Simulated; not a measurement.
## LaAs: single-point calculation

System: LaAs (Fm-3m, 2 atoms in the cell).
Method: DFT PBEsol, scalar-relativistic, plane waves, PAW, no spin polarisation.

The structure derives from an entry of the Crystallography Open Database.

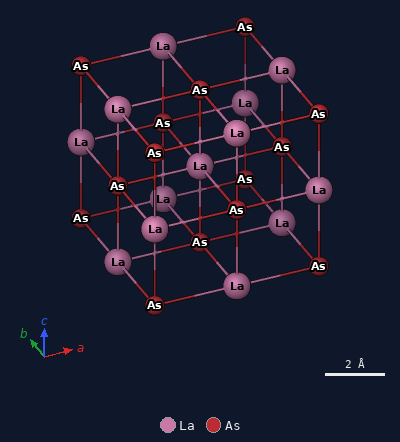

The input geometry (ball-and-stick view of the cell 4 times as large as that of the calculation, set on its symmetry axes, seen at an oblique angle). Near neighbours in the crystal (not all of them lie inside the picture): La has 6 As at 3.08 Å; As has 6 La at 3.08 Å.

**Input file**
```yaml
crystal:
  lattice:
    - [0.0, 3.0755, 3.0755]
    - [3.0755, 0.0, 3.0755]
    - [3.0755, 3.0755, 0.0]
  atoms:
    - { symbol: La, position: [0.5, 0.5, 0.5] }
    - { symbol: As, position: [0.0, 0.0, 0.0] }
basis:
  ecutwfc: 420
kpoints:
  mp_grid: { grid: [6, 6, 6] }
hamiltonian:
  xc: pbesol
scf:
  occupations: { method: gaussian, width: 0.1 }
output:
  forces: true
  stress: true
  eigenvalues: true
```

Hardware: 1 thread of an x86-64 CPU, shared host.

Launch command:
```bash
dft run input.yaml --threads 1 --pin off --max-ram 2560MiB --backend cpu --events-out ev --progress --plain --runs-dir out
```

**The program's output**
```
Engine: dft, x86_64-unknown-linux-gnu
Pseudopotentials: kind: paw
Pseudopotential: La, paw, valence charge 11, recommended cutoff 420 eV (normal), La.paw
Pseudopotential: As, paw, valence charge 15, recommended cutoff 420 eV (normal), As.paw
Functional definition: PBEsol
  exchange = pbesol_x
  correlation = pbesol_c
Crystal: 2 atoms, lattice volume = 58.180 Å³
Basis set: ecut = 420 eV, 1139 PW (Γ), exchange–correlation on 60×60×60 points (8 copies of the dense FFT grid, shifted against one another)
Bands: 17, of which v1, the nominal top of the filled ones, is band 13 counted from 1 (12 counted from 0)
Symmetry: 48 space group operations
Space group: Fm-3m (ITA 225), of the structure as read, at distance tolerance 3.9e-5 Å
k-points: 16 of 216
Non-local potential: La, projectors of the file, l = 0: 3, l = 1: 2, l = 2: 2, l = 3: 3
Non-local potential: As, projectors of the file, l = 0: 2, l = 1: 2, l = 2: 3, l = 3: 1
PAW form: soft (Blöchl's): semilocal exchange-correlation on the pseudo side does not see the compensation charge
PAW frozen core: La, regenerated for the run's functional, and the local potential with it (the file was generated under x = pbe(κ = 0.804, μ = 0.2195149727645171), c = pbe(β = 0.06672455060314922))
PAW frozen core: As, regenerated for the run's functional, and the local potential with it (the file was generated under x = pbe(κ = 0.804, μ = 0.2195149727645171), c = pbe(β = 0.06672455060314922))
PAW one-centre angular grid: La, 590 points (default); XC on 64 Gauss nodes
PAW one-centre angular grid: As, 590 points (default); XC on 64 Gauss nodes
Initial density: superposition of atomic densities (neutral atoms: chi_scale 0, normalization atom), corrected by the library's trained network
Initial wavefunctions: pseudopotential atomic-orbital guess
Functional: x = pbesol(κ = 0.804, μ = 0.12345679012345678), c = pbesol(β = 0.046)
SCF iter   1: F=—  HF=-10977.360201 eV  |F-HF|=—  |Δ(HF+E_count)|=         —  Δρ=1.76e-3  dr2=2.23e-3  ethr=1.77e-3  ⟨swp⟩=4.0  Hψ=1104  notcnv=0
preconditioner: auto → none  [insulator: Δε(μ)=0.288 eV  Ē_g=10.942 eV  σ=0.100 eV  W_gap=0.96  n_scr=14 (ndim 8)  ℏωp=18.2 eV  f_vac=0.000  D(μ)=0.14/eV (n_scr^D=0)  ε∞_Penn≈3.8]
SCF iter   2: F=—  HF=-10977.358925 eV  |F-HF|=—  |Δ(HF+E_count)|=   1.28e-3  Δρ=7.88e-4  dr2=1.84e-4  ethr=8.60e-6  ⟨swp⟩=2.0  Hψ=606  notcnv=0
SCF iter   3: F=—  HF=-10977.358971 eV  |F-HF|=—  |Δ(HF+E_count)|=   4.65e-5  Δρ=3.95e-4  dr2=6.04e-5  ethr=7.09e-7  ⟨swp⟩=3.0  Hψ=481  notcnv=0
SCF iter   4: F=—  HF=-10977.358989 eV  |F-HF|=—  |Δ(HF+E_count)|=   1.73e-5  Δρ=1.25e-4  dr2=9.95e-6  ethr=2.32e-7  ⟨swp⟩=2.1  Hψ=340  notcnv=0
iter 5 did not close the SCF: its close was put off for the readings that it lacked (scf_convergence_deferred on its scf_iter line)
SCF iter   5: F=-10977.358988 eV  HF=-10977.358988 eV  |F-HF|=2.41e-8  |Δ(HF+E_count)|=   1.10e-6  Δρ=1.21e-5  dr2=3.60e-8  ethr=3.83e-8  ⟨swp⟩=2.4  Hψ=370  notcnv=0
SCF iter   6: F=-10977.358988 eV  HF=-10977.358988 eV  |F-HF|=5.89e-10  |Δ(HF+E_count)|=   2.38e-8  Δρ=2.52e-6  dr2=2.17e-9  ethr=1.39e-10  ⟨swp⟩=3.2  Hψ=1053  notcnv=0
SCF 1 converged in 6 iterations: F = -10977.358988 eV  dr2 = 2.17e-9
  greatest PAW one-centre occupation: 0.999 electrons in one spin orbital (limit 2), on the As atom at site 1 (counted from 0), in its partial waves of l = 2
```

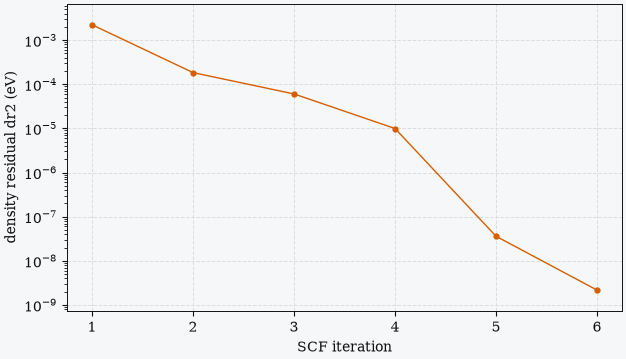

Convergence of the self-consistent field: density residual dr2 against the SCF iteration. The residual falls at every step.

```
SCF converged after 6 iterations
Free energy (F): -10977.358988 eV
Harris-Foulkes:  -10977.358988 eV  (|F-HF|=5.89e-10)
Internal energy: -10977.358359 eV  (E = F + TS)
E sigma→0 (E₀):  -10977.358673 eV
Entropy (-TS):   -0.000629 eV (-0.314 meV/atom)
Fermi energy:    9.807771 eV
--- Per-component energies (eV) ---
  E_band       = -269.655733
  E_kinetic    = 295.201467
  E_local      = -2238.429233  (includes V_loc(G=0)·N_el)
  E_nonlocal   = -571.065972
  E_hartree    = 1153.010198
  E_xc         = -217.329811
  E_vxc        = -226.857204  (∫ρ·V_xc dr)
  E_paw        = -7122.093801  (= ΣΔE_a)
  E_vpaw       = 165.473662  (= ΣTr[D̂ρ^β])
  E_aug_tail   = 0.000009  (compensation charges beyond the density's cutoff)
  E_ewald      = -2277.787155
  E_core_change = 1.135938  (= ΣΔE_core)
  E_smearing   = -0.000629  (= −TS)
  E_closure    = 0.000000  (closes the sum)
  Σ components = -10977.358988   (vs F -10977.358988, Δ=0.00e0)
--- Forces (eV/Å), atoms counted from 1 ---
  atom   1  La     0.00000000    -0.00000000    -0.00000000
  atom   2  As    -0.00000000    -0.00000000    -0.00000000
  max |Σ_I F_I| component: 8.22e-31 eV/Å
--- Stress (GPa, compression-positive) ---
       -1.276244      -0.000000      -0.000000
        0.000000      -1.276244      -0.000000
       -0.000000       0.000000      -1.276244
  P = ⅓ Tr σ = -1.2762 GPa (-12.762 kbar)
--- Band table (eV; the first three rows and the last of 16) ---
  k-point 0: bands = ["-24.1717", "-24.1717", "-24.1602", "-24.1602", "-24.1602", "-22.1780", "-5.7192", "-5.7192", "-5.7192", "-0.0514", "9.9420", "9.9420", "9.9420", "11.4558", "11.4558", "11.4558", "12.1719"]
  k-point 1: bands = ["-24.1718", "-24.1718", "-24.1602", "-24.1601", "-24.1601", "-22.1685", "-5.8883", "-5.7276", "-5.7276", "0.2708", "8.7600", "9.2568", "9.2568", "11.4518", "11.7717", "11.7717", "12.4403"]
  k-point 2: bands = ["-24.1719", "-24.1719", "-24.1601", "-24.1600", "-24.1600", "-22.1493", "-6.1917", "-5.7441", "-5.7441", "0.9299", "7.2618", "8.4312", "8.4312", "11.7414", "12.2135", "12.2135", "12.5567"]
  k-point 15: bands = ["-24.1759", "-24.1717", "-24.1602", "-24.1598", "-24.1596", "-22.1222", "-6.0778", "-5.9508", "-5.9251", "0.5795", "8.4182", "8.6604", "8.8218", "11.1551", "12.2502", "12.4596", "12.5006"]
```

**Results in brief**

```json
{"quantity": "outcome", "value": "converged"}
{"quantity": "space group (tolerance 0.01 Å)", "value": "Fm-3m (225)"}
{"quantity": "electrons treated", "value": "26"}
{"quantity": "free energy", "value": "−10977.3590 eV"}
{"quantity": "Fermi energy", "value": "9.808 eV"}
{"quantity": "gap on the k-point mesh", "value": "none (metallic)"}
{"quantity": "pressure", "value": "−1.28 GPa"}
{"quantity": "largest force (length of the vector)", "value": "under 0.001 eV/Å"}
{"quantity": "wall time", "value": "1.2 s"}
{"quantity": "peak memory", "value": "0.39 GiB"}
```
